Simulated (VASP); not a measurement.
# Counting the atoms in a cell of W

Tungsten (W) (space group Im3̄m, No. 229), with a = 3.183 Å. The picture shows the structure after relaxing cell and atoms with RPBE in VASP.

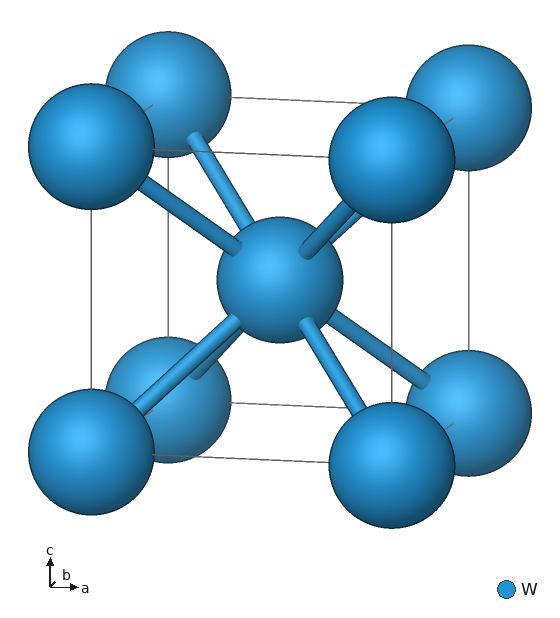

The picture shows more atoms than one cell owns: a corner is shared by eight cells, an edge by four and a face by two. That gives:

| element | place | drawn | share of each | atoms |
| --- | --- | --- | --- | --- |
| W | at a corner | 8 | 1/8 | 1 |
| W | inside | 1 | 1 | 1 |

So the cell holds 2 W.

Its volume is 32.26 Å³ and the atoms in it weigh 367.68 u, so the density is 367.68 × 1.6605 / 32.26 = 18.93 g/cm³.

Measured cost: 7.4 s on 8 MPI ranks of Intel Xeon 6975P-C (Granite Rapids), shared host (VASP, cell relaxation, RPBE, W, 1 atom, k-mesh 20×20×20, cutoff 450 eV).
